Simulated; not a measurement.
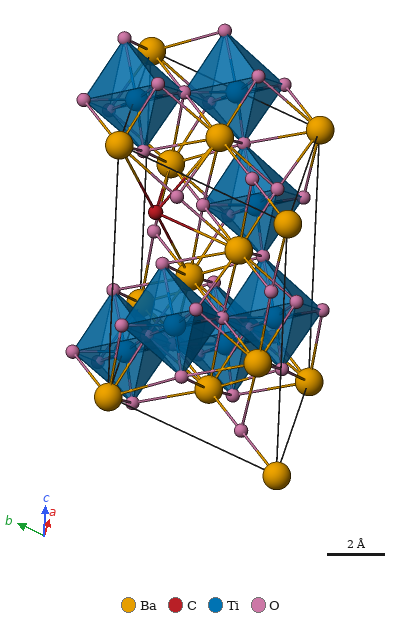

Fig. 1: The structure as given in the input (polyhedral view of the cell of the calculation, seen at an oblique angle; polyhedra are completed across the faces of the cell).

## Ba₆Ti₅CO₁₈: geometry relaxation (part 1 of 3)

The run: geometry relaxation of Ba₆Ti₅CO₁₈ (defect cell, 30 atoms in the cell). Method and program: DFT PBE, scalar-relativistic, plane waves, PAW, no spin polarisation.

The structure derives from a Materials Project entry. It belongs to a series of runs on one base structure; here: C_Ti, charge +0, atoms relaxed at the host's cell.

**Input**
```yaml
crystal:
  lattice:
    - [-3.9725047499, 0.0, -5.8307719712]
    - [3.9725047499, 0.0, -5.8307719712]
    - [0.0, -8.671333661, -2.9153859856]
  atoms:
    - { symbol: Ba, position: [0.3291957536, 0.3291957536, 0.6666666667] }
    - { symbol: Ba, position: [0.162529087, 0.162529087, 0.3333333333] }
    - { symbol: Ba, position: [0.8291957536, 0.8291957536, 0.6666666667] }
    - { symbol: Ba, position: [0.9958624203, 0.9958624203, 0.0] }
    - { symbol: Ba, position: [0.662529087, 0.662529087, 0.3333333333] }
    - { symbol: Ba, position: [0.4958624203, 0.4958624203, 0.0] }
    - { symbol: C, position: [0.3211042789, 0.8211042789, 0.6666666667] }
    - { symbol: Ti, position: [0.1544376122, 0.6544376122, 0.3333333333] }
    - { symbol: Ti, position: [0.8211042789, 0.3211042789, 0.6666666667] }
    - { symbol: Ti, position: [0.9877709455, 0.4877709455, 1.0] }
    - { symbol: Ti, position: [0.6544376122, 0.1544376122, 0.3333333333] }
    - { symbol: Ti, position: [0.4877709455, 0.9877709455, 1.0] }
    - { symbol: O, position: [0.2578244473, 0.7578244473, 0.5055917792] }
    - { symbol: O, position: [0.0911577807, 0.5911577807, 0.1722584459] }
    - { symbol: O, position: [0.7578244473, 0.2578244473, 0.5055917792] }
    - { symbol: O, position: [0.924491114, 0.424491114, 0.8389251125] }
    - { symbol: O, position: [0.5911577807, 0.0911577807, 0.1722584459] }
    - { symbol: O, position: [0.424491114, 0.924491114, 0.8389251125] }
    - { symbol: O, position: [0.1772870036, 0.6772870036, 0.8277415541] }
    - { symbol: O, position: [0.0106203369, 0.5106203369, 0.4944082208] }
    - { symbol: O, position: [0.6772870036, 0.1772870036, 0.8277415541] }
    - { symbol: O, position: [0.8439536703, 0.3439536703, 0.1610748875] }
    - { symbol: O, position: [0.5106203369, 0.0106203369, 0.4944082208] }
    - { symbol: O, position: [0.3439536703, 0.8439536703, 0.1610748875] }
    - { symbol: O, position: [0.5913051832, 0.5913051832, 0.6666666667] }
    - { symbol: O, position: [0.4246385166, 0.4246385166, 0.3333333333] }
    - { symbol: O, position: [0.0913051832, 0.0913051832, 0.6666666667] }
    - { symbol: O, position: [0.2579718499, 0.2579718499, 0.0] }
    - { symbol: O, position: [0.9246385166, 0.9246385166, 0.3333333333] }
    - { symbol: O, position: [0.7579718499, 0.7579718499, 0.0] }
  host:
    lattice:
      - [3.9725047499, 0.0, 0.0]
      - [0.0, 2.8904445537, 2.9153859856]
      - [0.0, -2.8904445537, 2.9153859856]
    atoms:
      - { symbol: Ba, position: [0.0, 0.0082751594, 0.0082751594] }
      - { symbol: Ti, position: [0.5, 0.5244581089, 0.5244581089] }
      - { symbol: O, position: [0.5, 0.9731675469, 0.4899428846] }
      - { symbol: O, position: [0.5, 0.4899428846, 0.9731675469] }
      - { symbol: O, position: [0.0, 0.4840563002, 0.4840563002] }
basis:
  ecutwfc: 420
  xc_grid: 2
kpoints:
  mp_grid: { grid: [2, 2, 2], shift: [0.5, 0.5, 0.5] }
hamiltonian:
  xc: pbe
scf:
  occupations: { method: gaussian, width: 0.02 }
output:
  forces: true
  stress: false
  eigenvalues: true
  charged_corrections: { defect_position: [0.32110428, 0.82110428, 0.66666667] }
relax:
  adjacent_minimum: "off"
  f_tol: 0.03
  max_steps: 40
```

Launched with:
```bash
dft run input.yaml --threads 8 --pin off --max-ram 16384MiB --backend cpu --events-out ev --progress --plain --runs-dir out
```

**The program's output**
```
Engine: dft, x86_64-unknown-linux-gnu
Pseudopotentials: kind: paw
Pseudopotential: Ba, paw, valence charge 10, recommended cutoff 420 eV (normal), Ba.paw
Pseudopotential: C, paw, valence charge 4, recommended cutoff 420 eV (normal), C.paw
Pseudopotential: Ti, paw, valence charge 12, recommended cutoff 420 eV (normal), Ti.paw
Pseudopotential: O, paw, valence charge 6, recommended cutoff 420 eV (normal), O.paw
Functional definition: PBE
  parameter kappa = 0.804
  parameter beta = 0.06672455060314922
  exchange = pbe_x(kappa = kappa, mu = beta*pi^2/3)
  correlation = pbe_c(beta = beta)
Crystal: 30 atoms, lattice volume = 401.704 Å³
Basis set: ecut = 420 eV, 7865 PW (Γ), exchange–correlation on 96×96×128 points (8 copies of the dense FFT grid, shifted against one another)
Bands: 146, of which v1, the nominal top of the filled ones, is band 116 counted from 1 (115 counted from 0)
Symmetry: 2 space group operations
Space group: Cm (ITA 8), of the structure as read, at distance tolerance 7.4e-5 Å
k-points: 3 of 8 (time reversal used)
Non-local potential: Ba, projectors of the file, l = 0: 3, l = 1: 2, l = 2: 2, l = 3: 2
Non-local potential: C, projectors of the file, l = 0: 2, l = 1: 2, l = 2: 1
Non-local potential: Ti, projectors of the file, l = 0: 3, l = 1: 2, l = 2: 3, l = 3: 1
Non-local potential: O, projectors of the file, l = 0: 2, l = 1: 2, l = 2: 1
PAW form: soft (Blöchl's): semilocal exchange-correlation on the pseudo side does not see the compensation charge
PAW one-centre angular grid: Ba, 194 points (default); XC on 64 Gauss nodes
PAW one-centre angular grid: C, 110 points (default); XC on 64 Gauss nodes
PAW one-centre angular grid: Ti, 590 points (default); XC on 64 Gauss nodes
PAW one-centre angular grid: O, 110 points (default); XC on 64 Gauss nodes
Initial density: superposition of atomic densities (neutral atoms: chi_scale 0, normalization atom), corrected by the library's trained network
Initial wavefunctions: pseudopotential atomic-orbital guess
Functional: x = pbe(κ = 0.804, μ = 0.2195149727645171), c = pbe(β = 0.06672455060314922)
SCF iter   1: F=—  HF=-58694.150967 eV  |F-HF|=—  |Δ(HF+E_count)|=         —  Δρ=1.26e-2  dr2=1.08e0  ethr=1.77e-3  ⟨swp⟩=6.0  Hψ=1813  notcnv=0  defer=6
preconditioner: auto → Resta (q_TF=auto, 2.490 Å⁻¹)  ε∞=5.6  [insulator: Δε(μ)=0.410 eV  Ē_g=11.948 eV  σ=0.020 eV  W_gap=1.00  n_scr=98 (ndim 8)  ℏωp=25.7 eV  f_vac=0.000  D(μ)=0.00/eV (n_scr^D=0)  ε∞_Penn≈5.6]
SCF iter   2: F=—  HF=-58693.982863 eV  |F-HF|=—  |Δ(HF+E_count)|=   1.68e-1  Δρ=6.07e-3  dr2=2.75e-1  ethr=4.65e-4  ⟨swp⟩=2.0  Hψ=519  notcnv=0  defer=63
SCF iter   3: F=—  HF=-58693.925728 eV  |F-HF|=—  |Δ(HF+E_count)|=   5.71e-2  Δρ=1.21e-3  dr2=6.53e-3  ethr=1.18e-4  ⟨swp⟩=2.7  Hψ=713  notcnv=0  defer=75
SCF iter   4: F=—  HF=-58693.925389 eV  |F-HF|=—  |Δ(HF+E_count)|=   3.39e-4  Δρ=4.77e-4  dr2=1.94e-3  ethr=2.81e-6  ⟨swp⟩=2.3  Hψ=770  notcnv=0  defer=73
SCF iter   5: F=—  HF=-58693.925290 eV  |F-HF|=—  |Δ(HF+E_count)|=   9.95e-5  Δρ=5.80e-4  dr2=1.45e-3  ethr=8.35e-7  ⟨swp⟩=2.0  Hψ=527  notcnv=0  defer=73
SCF iter   6: F=—  HF=-58693.925190 eV  |F-HF|=—  |Δ(HF+E_count)|=   1.00e-4  Δρ=6.67e-5  dr2=1.76e-5  ethr=9.70e-9  ⟨swp⟩=10.7  Hψ=2481  notcnv=0
SCF iter   7: F=-58693.925187 eV  HF=-58693.925190 eV  |F-HF|=2.64e-6  |Δ(HF+E_count)|=   9.13e-8  Δρ=3.00e-5  dr2=4.28e-6  ethr=7.59e-9  ⟨swp⟩=4.3  Hψ=1424  notcnv=0
SCF 1 converged in 7 iterations: F = -58693.925187 eV  dr2 = 4.28e-6
  greatest PAW one-centre occupation: 0.999 electrons in one spin orbital (limit 2), on the Ti atom at site 7 (counted from 0), in its partial waves of l = 0
relax step   1: F+E_penalty+E_count = -58693.92518698 eV  Δ(F+E_penalty+E_count) = +0.000e0 eV  max|allowed force component| = 4.803e0 eV/Å  Δτ_max = 0.0000 Å  (7 SCF iters, dr2 threshold 2.25e-5 eV, accepted)
Initial density: handed on by an earlier stage of this run
Initial wavefunctions: those handed on with the density
SCF iter   1: F=—  HF=-58696.514019 eV  |F-HF|=—  |Δ(HF+E_count)|=         —  Δρ=3.80e-2  dr2=1.29e1  ethr=3.10e-3  ⟨swp⟩=5.0  Hψ=1188  notcnv=0  defer=12
preconditioner: auto → Resta (q_TF=auto, 2.490 Å⁻¹)  ε∞=5.5  [insulator: Δε(μ)=0.030 eV  Ē_g=12.104 eV  σ=0.020 eV  W_gap=0.69  n_scr=98 (ndim 8)  ℏωp=25.7 eV  f_vac=0.001  D(μ)=22.73/eV (n_scr^D=222)  ε∞_Penn≈5.5]
SCF iter   2: F=—  HF=-58695.636634 eV  |F-HF|=—  |Δ(HF+E_count)|=   8.77e-1  Δρ=2.26e-2  dr2=5.07e0  ethr=3.10e-3  ⟨swp⟩=1.3  Hψ=505  notcnv=0  defer=39
SCF iter   3: F=—  HF=-58695.483810 eV  |F-HF|=—  |Δ(HF+E_count)|=   1.53e-1  Δρ=1.45e-2  dr2=6.75e-1  ethr=2.19e-3  ⟨swp⟩=2.0  Hψ=393  notcnv=0  defer=53
SCF iter   4: F=—  HF=-58695.359483 eV  |F-HF|=—  |Δ(HF+E_count)|=   1.24e-1  Δρ=6.14e-3  dr2=1.25e-1  ethr=2.91e-4  ⟨swp⟩=2.0  Hψ=670  notcnv=0  defer=72
SCF iter   5: F=—  HF=-58695.331236 eV  |F-HF|=—  |Δ(HF+E_count)|=   2.82e-2  Δρ=1.32e-3  dr2=9.32e-3  ethr=5.37e-5  ⟨swp⟩=2.0  Hψ=546  notcnv=0  defer=72
SCF iter   6: F=—  HF=-58695.330857 eV  |F-HF|=—  |Δ(HF+E_count)|=   3.80e-4  Δρ=1.09e-3  dr2=6.68e-3  ethr=4.02e-6  ⟨swp⟩=2.0  Hψ=660  notcnv=0  defer=72
SCF iter   7: F=—  HF=-58695.330490 eV  |F-HF|=—  |Δ(HF+E_count)|=   3.67e-4  Δρ=1.71e-4  dr2=1.34e-4  ethr=2.88e-6  ⟨swp⟩=2.0  Hψ=374  notcnv=0  defer=72
SCF iter   8: F=-58695.330455 eV  HF=-58695.330473 eV  |F-HF|=1.77e-5  |Δ(HF+E_count)|=   1.69e-5  Δρ=7.22e-5  dr2=2.79e-5  ethr=4.31e-8  ⟨swp⟩=10.3  Hψ=2222  notcnv=0
SCF 2 converged in 8 iterations: F = -58695.330455 eV  dr2 = 2.79e-5
[... from here on the iterations of each SCF are left out, up to the last one ...]
relax step   2: F+E_penalty+E_count = -58695.33045547 eV  Δ(F+E_penalty+E_count) = -1.405e0 eV  max|allowed force component| = 6.077e0 eV/Å  Δτ_max = 0.1950 Å  (8 SCF iters, dr2 threshold 1.00e-4 eV, accepted)
preconditioner: auto → Resta (q_TF=auto, 2.490 Å⁻¹)  ε∞=5.4  [insulator: Δε(μ)=0.658 eV  Ē_g=12.240 eV  σ=0.020 eV  W_gap=1.00  n_scr=98 (ndim 8)  ℏωp=25.7 eV  f_vac=0.001  D(μ)=0.00/eV (n_scr^D=0)  ε∞_Penn≈5.4]
SCF 3 converged in 6 iterations: F = -58697.839167 eV  dr2 = 3.83e-6
relax step   3: F+E_penalty+E_count = -58697.83916715 eV  Δ(F+E_penalty+E_count) = -2.509e0 eV  max|allowed force component| = 5.767e0 eV/Å  Δτ_max = 0.1946 Å  (6 SCF iters, dr2 threshold 1.00e-4 eV, accepted)
preconditioner: auto → Resta (q_TF=auto, 2.490 Å⁻¹)  ε∞=5.2  [insulator: Δε(μ)=2.245 eV  Ē_g=12.510 eV  σ=0.020 eV  W_gap=1.00  n_scr=98 (ndim 8)  ℏωp=25.7 eV  f_vac=0.000  D(μ)=0.00/eV (n_scr^D=0)  ε∞_Penn≈5.2]
SCF 4 converged in 6 iterations: F = -58699.262993 eV  dr2 = 9.80e-6
relax step   4: F+E_penalty+E_count = -58699.26299293 eV  Δ(F+E_penalty+E_count) = -1.424e0 eV  max|allowed force component| = 5.120e0 eV/Å  Δτ_max = 0.1998 Å  (6 SCF iters, dr2 threshold 1.00e-4 eV, accepted)
preconditioner: auto → Resta (q_TF=auto, 2.490 Å⁻¹)  ε∞=5.2  [insulator: Δε(μ)=2.505 eV  Ē_g=12.599 eV  σ=0.020 eV  W_gap=1.00  n_scr=98 (ndim 8)  ℏωp=25.7 eV  f_vac=0.000  D(μ)=0.00/eV (n_scr^D=0)  ε∞_Penn≈5.2]
SCF 5 converged in 6 iterations: F = -58700.372834 eV  dr2 = 1.60e-5
relax step   5: F+E_penalty+E_count = -58700.37283362 eV  Δ(F+E_penalty+E_count) = -1.110e0 eV  max|allowed force component| = 1.462e0 eV/Å  Δτ_max = 0.2000 Å  (6 SCF iters, dr2 threshold 1.00e-4 eV, accepted)
preconditioner: auto → Resta (q_TF=auto, 2.490 Å⁻¹)  ε∞=5.1  [insulator: Δε(μ)=2.586 eV  Ē_g=12.701 eV  σ=0.020 eV  W_gap=1.00  n_scr=98 (ndim 8)  ℏωp=25.7 eV  f_vac=0.000  D(μ)=0.00/eV (n_scr^D=0)  ε∞_Penn≈5.1]
SCF 6 converged in 6 iterations: F = -58700.645561 eV  dr2 = 1.33e-5
relax step   6: F+E_penalty+E_count = -58700.64556065 eV  Δ(F+E_penalty+E_count) = -2.727e-1 eV  max|allowed force component| = 7.015e-1 eV/Å  Δτ_max = 0.1442 Å  (6 SCF iters, dr2 threshold 1.00e-4 eV, accepted)
preconditioner: auto → Resta (q_TF=auto, 2.490 Å⁻¹)  ε∞=5.1  [insulator: Δε(μ)=2.330 eV  Ē_g=12.698 eV  σ=0.020 eV  W_gap=1.00  n_scr=98 (ndim 8)  ℏωp=25.7 eV  f_vac=0.000  D(μ)=0.00/eV (n_scr^D=0)  ε∞_Penn≈5.1]
SCF 7 converged in 6 iterations: F = -58700.697542 eV  dr2 = 5.13e-7
relax step   7: F+E_penalty+E_count = -58700.69754159 eV  Δ(F+E_penalty+E_count) = -5.198e-2 eV  max|allowed force component| = 4.583e-1 eV/Å  Δτ_max = 0.0437 Å  (6 SCF iters, dr2 threshold 4.01e-5 eV, accepted)
preconditioner: auto → Resta (q_TF=auto, 2.490 Å⁻¹)  ε∞=5.1  [insulator: Δε(μ)=2.423 eV  Ē_g=12.681 eV  σ=0.020 eV  W_gap=1.00  n_scr=98 (ndim 8)  ℏωp=25.7 eV  f_vac=0.000  D(μ)=0.00/eV (n_scr^D=0)  ε∞_Penn≈5.1]
SCF 8 converged in 6 iterations: F = -58700.717906 eV  dr2 = 2.07e-7
relax step   8: F+E_penalty+E_count = -58700.71790576 eV  Δ(F+E_penalty+E_count) = -2.036e-2 eV  max|allowed force component| = 3.455e-1 eV/Å  Δτ_max = 0.0277 Å  (6 SCF iters, dr2 threshold 4.84e-5 eV, accepted)
preconditioner: auto → Resta (q_TF=auto, 2.490 Å⁻¹)  ε∞=5.1  [insulator: Δε(μ)=2.471 eV  Ē_g=12.690 eV  σ=0.020 eV  W_gap=1.00  n_scr=98 (ndim 8)  ℏωp=25.7 eV  f_vac=0.000  D(μ)=0.00/eV (n_scr^D=0)  ε∞_Penn≈5.1]
SCF 9 converged in 6 iterations: F = -58700.725424 eV  dr2 = 6.53e-8
relax step   9: F+E_penalty+E_count = -58700.72542363 eV  Δ(F+E_penalty+E_count) = -7.518e-3 eV  max|allowed force component| = 1.065e-1 eV/Å  Δτ_max = 0.0218 Å  (6 SCF iters, dr2 threshold 5.09e-5 eV, accepted)
preconditioner: auto → Resta (q_TF=auto, 2.490 Å⁻¹)  ε∞=5.1  [insulator: Δε(μ)=2.510 eV  Ē_g=12.711 eV  σ=0.020 eV  W_gap=1.00  n_scr=98 (ndim 8)  ℏωp=25.7 eV  f_vac=0.000  D(μ)=0.00/eV (n_scr^D=0)  ε∞_Penn≈5.1]
SCF 10 converged in 6 iterations: F = -58700.717569 eV  dr2 = 2.79e-7
relax step  10: F+E_penalty+E_count = -58700.71756930 eV  Δ(F+E_penalty+E_count) = +7.854e-3 eV  max|allowed force component| = 1.570e-1 eV/Å  Δτ_max = 0.0318 Å  (6 SCF iters, dr2 threshold 1.08e-6 eV, rejected (line search))
preconditioner: auto → Resta (q_TF=auto, 2.490 Å⁻¹)  ε∞=5.1  [insulator: Δε(μ)=2.503 eV  Ē_g=12.706 eV  σ=0.020 eV  W_gap=1.00  n_scr=98 (ndim 8)  ℏωp=25.7 eV  f_vac=0.001  D(μ)=0.00/eV (n_scr^D=0)  ε∞_Penn≈5.1]
SCF 11 converged in 7 iterations: F = -58700.728281 eV  dr2 = 1.39e-8
relax step  11: F+E_penalty+E_count = -58700.72828076 eV  Δ(F+E_penalty+E_count) = -2.857e-3 eV  max|allowed force component| = 5.234e-2 eV/Å  Δτ_max = 0.0159 Å  (7 SCF iters, accepted)
SCF iter   1: F=—  HF=-58700.728212 eV  |F-HF|=—  |Δ(HF+E_count)|=         —  Δρ=7.03e-4  dr2=1.34e-3  ethr=7.03e-6  ⟨swp⟩=3.0  Hψ=971  notcnv=0  defer=75
preconditioner: auto → Resta (q_TF=auto, 2.490 Å⁻¹)  ε∞=5.1  [insulator: Δε(μ)=2.500 eV  Ē_g=12.701 eV  σ=0.020 eV  W_gap=1.00  n_scr=98 (ndim 8)  ℏωp=25.7 eV  f_vac=0.000  D(μ)=0.00/eV (n_scr^D=0)  ε∞_Penn≈5.1]
SCF iter   2: F=—  HF=-58700.728066 eV  |F-HF|=—  |Δ(HF+E_count)|=   1.46e-4  Δρ=3.75e-4  dr2=4.26e-4  ethr=5.78e-7  ⟨swp⟩=2.0  Hψ=512  notcnv=0  defer=75
SCF iter   3: F=—  HF=-58700.728014 eV  |F-HF|=—  |Δ(HF+E_count)|=   5.19e-5  Δρ=5.34e-5  dr2=1.90e-5  ethr=1.84e-7  ⟨swp⟩=2.0  Hψ=630  notcnv=0  defer=75
SCF iter   4: F=—  HF=-58700.728461 eV  |F-HF|=—  |Δ(HF+E_count)|=   4.47e-4  Δρ=2.07e-5  dr2=2.11e-6  ethr=8.21e-9  ⟨swp⟩=2.0  Hψ=633  notcnv=0  defer=75
SCF iter   5: F=—  HF=-58700.728461 eV  |F-HF|=—  |Δ(HF+E_count)|=   3.07e-7  Δρ=5.36e-6  dr2=1.05e-7  ethr=9.08e-10  ⟨swp⟩=2.0  Hψ=699  notcnv=0  defer=75
SCF iter   6: F=-58700.728461 eV  HF=-58700.728461 eV  |F-HF|=1.30e-9  |Δ(HF+E_count)|=   5.00e-8  Δρ=1.83e-6  dr2=1.18e-8  ethr=4.31e-11  ⟨swp⟩=11.7  Hψ=2016  notcnv=0
SCF 12 converged in 6 iterations: F = -58700.728461 eV  dr2 = 1.18e-8
relax step  12: F+E_penalty+E_count = -58700.72846130 eV  Δ(F+E_penalty+E_count) = -1.805e-4 eV  max|allowed force component| = 2.772e-2 eV/Å  Δτ_max = 0.0102 Å  (6 SCF iters, accepted)
```

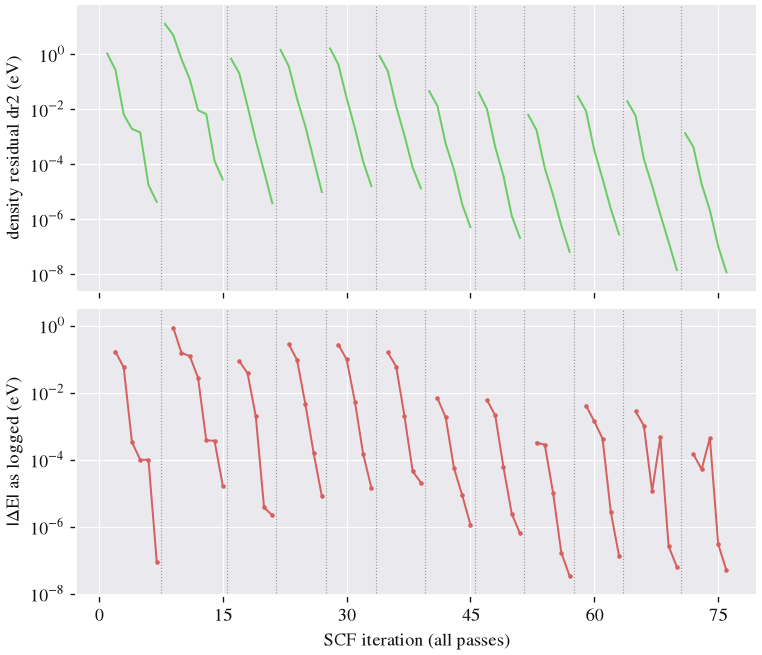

Fig. 2: Convergence of the self-consistent field: density residual dr2 and size of the energy change against the SCF iteration. The dotted lines part the SCF passes of the relaxation: geometry steps, rejected trials and re-solves on a re-selected basis. The 12 passes take 6 to 8 iterations each, 76 in all.

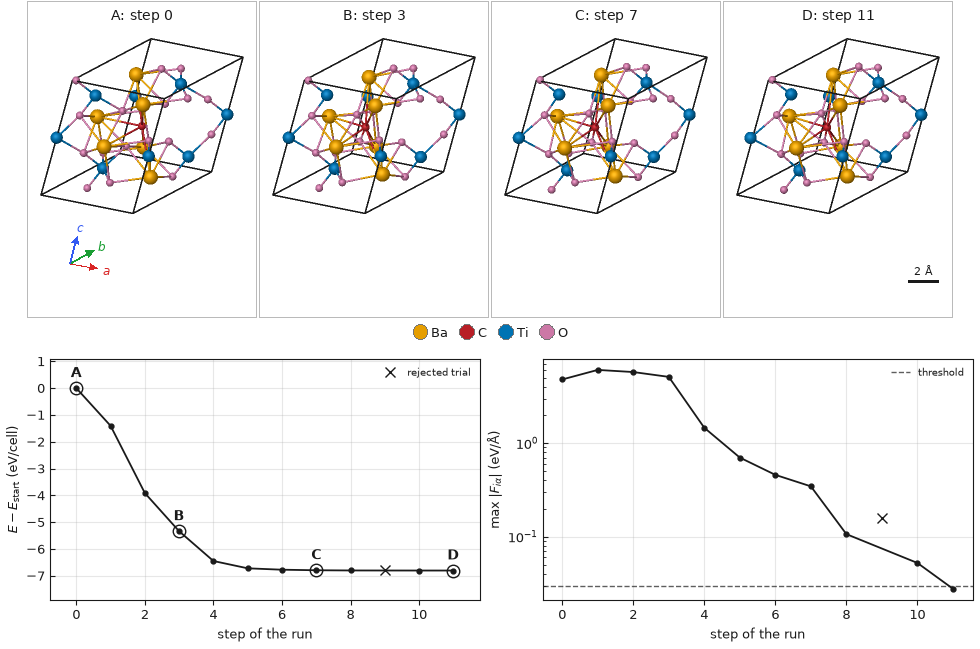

Fig. 3: Frames of the relaxation (ball-and-stick view of the cell of the calculation (origin shifted), seen at an oblique angle) above the curves, on which the letters mark them (the first geometry is step 0 here and step 1 in the log).

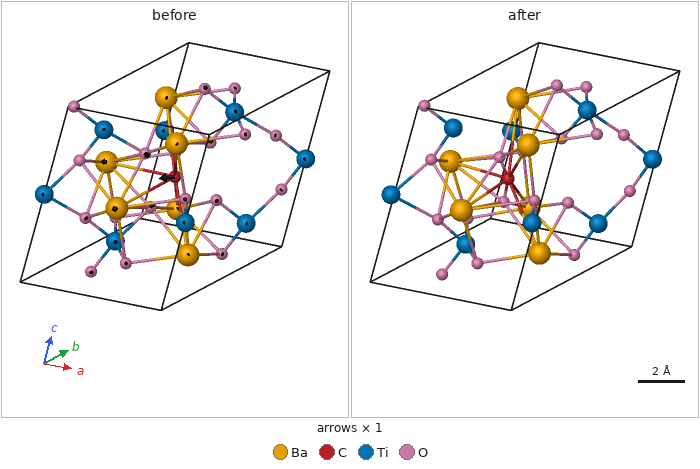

Fig. 4: Before (left) and after (right) the relaxation, at one scale (ball-and-stick view of the cell of the calculation (origin shifted), seen at an oblique angle). The black arrows give the displacements, at true length. The largest move is that of C7, 0.75 Å. By element the largest moves are C 0.75 Å, O 0.30 Å, Ba 0.29 Å, Ti 0.17 Å. The cell doesn't change. Among the contacts that change: C7–O13 1.846 → 1.193 Å, Ti8–O13 2.269 → 2.670 Å, Ti10–O19 2.269 → 2.630 Å, Ba1–C7 3.606 → 3.959 Å. New bonds form: C7–O13 (1.85 → 1.19 Å), C7–O19 (1.85 → 1.19 Å). Among the angles that change: O20–Ti8–O24 172.0° → 160.0°, Ba1–O19–Ba4 173.8° → 162.1°, Ti8–O24–Ti12 172.0° → 162.2°. The energy falls by 6.803 eV per cell of the calculation in 11 geometry steps. The largest force component goes from 4.8 to 0.028 eV/Å. The line search rejected the trial step at point 9 (counted from 0) and went back. (Atoms are counted from 1 in the order of the input.)

```
SCF converged after 6 iterations
Free energy (F): -58700.728461 eV
Harris-Foulkes:  -58700.728461 eV  (|F-HF|=1.30e-9)
Internal energy: -58700.728461 eV  (E = F + TS)
E sigma→0 (E₀):  -58700.728461 eV
Fermi energy:    10.615998 eV
--- Per-component energies (eV) ---
  E_band       = -894.678005
  E_kinetic    = 5637.976726
  E_local      = -12840.569381  (includes V_loc(G=0)·N_el)
  E_nonlocal   = 1251.336975
  E_hartree    = 4981.173877
  E_xc         = -2893.015719
  E_vxc        = -3205.473592  (∫ρ·V_xc dr)
  E_paw        = -39525.741825  (= ΣΔE_a)
  E_vpaw       = -1700.345303  (= ΣTr[D̂ρ^β])
  E_aug_tail   = 0.044205  (compensation charges beyond the density's cutoff)
  E_ewald      = -15311.933318
  E_smearing   = -0.000000  (= −TS)
  E_closure    = 0.000000  (closes the sum)
  Σ components = -58700.728461   (vs F -58700.728461, Δ=0.00e0)
```

The PBE relaxation behind this (30 atoms in its input) took 43 s of wall time on 8 threads of Intel Xeon Platinum 8259CL (Skylake/Cascade Lake), with a peak memory of 1.3 GiB. The machine was shared, so the time is rough. The program was a development build.
